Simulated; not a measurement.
# Monte Carlo simulation of the spins in SrMn₂As₂

SrMn₂As₂ (space group P3̄m1, No. 164), a = 4.076 Å and c = 7.351 Å. Classical Heisenberg spins (512 of them), simulated by Monte Carlo with exchange couplings computed with PBEsol.

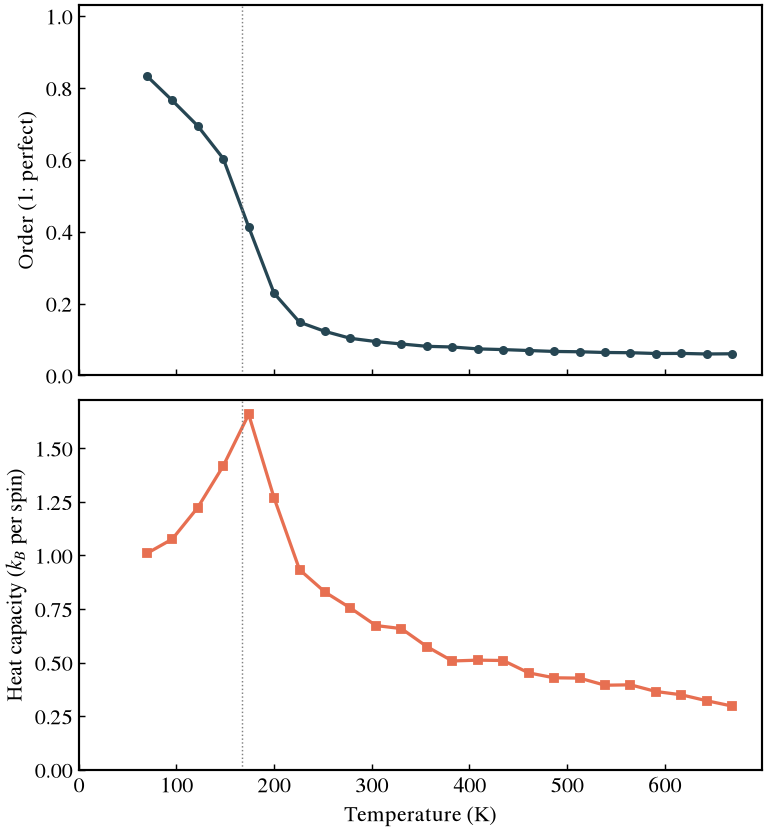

The heat capacity peaks near 167 K, where the antiferromagnetic order breaks down; the grid of temperatures makes this uncertain by some 26 K. Mean-field theory with the same couplings puts the transition at 594 K, about 250 % higher, because it leaves out the fluctuations of neighbouring spins. Couplings and temperature belong to the order that was computed; the real material may order differently. Above the peak a little order remains because the simulated piece of crystal is finite, and the scatter of the points is statistical. Towards low temperature the heat capacity tends to one k_B per spin, not to zero: the spins are classical vectors.

Run time: 30 min on 4 threads of Arm Neoverse V2, shared host (SCF, exchange couplings and bands, from a saved state, PBEsol, spin-polarised, SrMn2As2, 5 atoms, k-mesh 12×12×6, cutoff 420 eV). The earlier runs whose files it reads are not counted.
